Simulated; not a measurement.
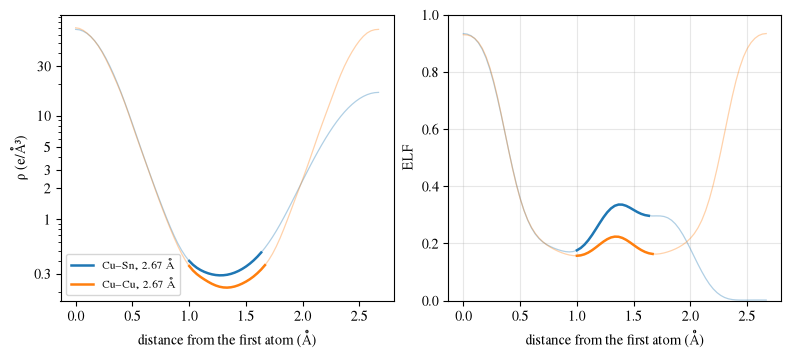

Figure. Cu$_{3}$Sn. Valence electron density and electron localisation function along straight lines between neighbouring atoms. Thin, pale parts lie inside the atomic spheres.

Space group Fm-3m; a structure from a database of computed crystals, not necessarily the ambient phase; computed without spin polarisation.

The calculation used DFT PBE, scalar-relativistic, plane waves, PAW.

Core electrons are frozen (PAW), and the valence fields are smoothed inside the atomic spheres.

Input

```
crystal:
  lattice:
    - [0.0, 3.0825521451, 3.0825521451]
    - [3.0825521451, 0.0, 3.0825521451]
    - [3.0825521451, 3.0825521451, 0.0]
  atoms:
    - { symbol: Cu, position: [0.5, 0.5, 0.5] }
    - { symbol: Cu, position: [0.75, 0.75, 0.75] }
    - { symbol: Cu, position: [0.25, 0.25, 0.25] }
    - { symbol: Sn, position: [0.0, 0.0, 0.0] }
basis:
  ecutwfc: 520.0
kpoints:
  mp_grid: { grid: [12, 12, 12] }
hamiltonian:
  xc: pbe
scf:
  occupations: { method: gaussian, width: 0.15 }
output:
  forces: true
  stress: true
  eigenvalues: true
  write_density: true
  write_potential: true
  elf: true
  volumetric_format: npy
```

Command:

```sh
dft run input.yaml --threads 2 --pin off --max-ram 4096MiB --backend cpu --events-out ev --progress --plain --runs-dir out
```

Below, planes, directions and counts refer to the conventional cell (a = 6.17 Å, b = 6.17 Å, c = 6.17 Å, α = 90.00°, β = 90.00°, γ = 90.00°).

### Compare the contacts.

Cu–Sn (2.67 Å): ρ at the midpoint is about 0.29 e/Å³; the ELF is about 0.35 at the midpoint.
Cu–Cu (2.67 Å): ρ at the midpoint is about 0.22 e/Å³; the ELF is about 0.20 at the midpoint; no shared electron pair shows on this line.

Timing: the PBE single point behind this (4 atoms in its input) took 8.7 s on 2 threads of Arm Neoverse V2, with a peak memory of 0.49 GiB. The host was shared, so the time is rough. The program was a development build.
